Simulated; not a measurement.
Below: the site moment of GdNi2As2, space group I4/mmm.

Method: PBEsol with U = 6 eV on Gd f; plane-wave spin-polarised DFT, collinear, default PAW files, self-consistent single point. Run with cutoff 420 eV, 14×14×7 k-mesh, Fermi-Dirac occupations, smearing width 0.1 eV, search for lower states off, initial order antiferro q=(0,0,1/2) +-+-+-, supercell matrix ([1, 0, 0], [0, 1, 0], [0, 0, 2]), start orbitals atoms, PAW set soft 2, starting moments 7 -7 1 -1 1 -1 0 0 0 0 μB. The program's warnings: filled band counts differ across k points. Functional: PBEsol with U = 6 eV on Gd f. The state is antiferromagnetic and need not be the lowest. The cell is a computed entry of a database, at its computed volume; whether it is the phase that this substance takes at low temperature was not checked, so the results belong to this structure alone. The program's own search for lower states was off in the run that this rests on. The 4f shell is half filled, so it carries no orbital moment to first order.

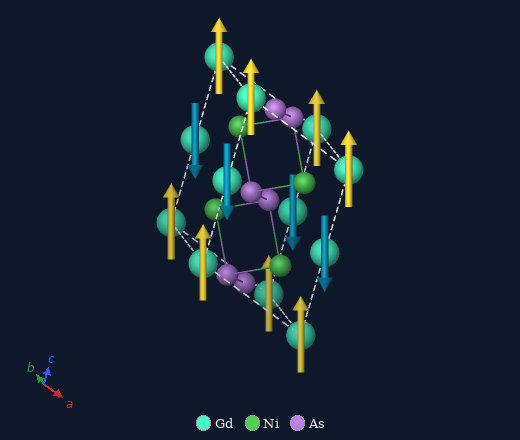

Site moment as arrows, the longest 7.09 μB. Up and down stand for the sign. Arrows give size and sign along the axis of quantisation, drawn up and down the page. The two directions have two colours. Some periodic images of atoms are drawn too.

Q: Describe the result.

Of the site moment by atom, the largest in size is 7.09 μB, on Gd1. By Hund's rule a half-filled 4f shell holds seven parallel spins, so Gd carries about 7 μB. Opposed moments of equal size cancel, so the cell has no net moment. Symmetry leaves 3 kinds of site among the 10 atoms, and equivalent atoms carry values of equal size.

Site moment by atom:

```tsv
atom	site moment (μB)
Gd1	7.09
Gd2	-7.09
Ni3	0.00
Ni4	0.00
Ni5	0.00
Ni6	0.00
As7	0.00
As8	0.00
As9	0.00
As10	0.00
```

Cost of the run (SCF, PBEsol+U, spin-polarised, GdNi2As2, 10 atoms, k-mesh 14×14×7, cutoff 420 eV): 76 s of wall time on 4 threads of AMD EPYC 9R45 (Zen 5), shared host.

[Logs and program files are shortened in this print: banners, set-up blocks, solver, clock and traceback lines can be left out without a mark of their own.]

[Logs are printed without paths, hosts, clocks, repeated set-up lines and the standing remarks that a program may print on its own settings, such as how far it seeks lower states.]

[Hosts, paths, dates, database ids (printed as entryN), source tags and the programs' standing remarks are cut or masked in the printed files.]

[Where a cell is said to come from a database of computed structures, the database is the Materials Project.]
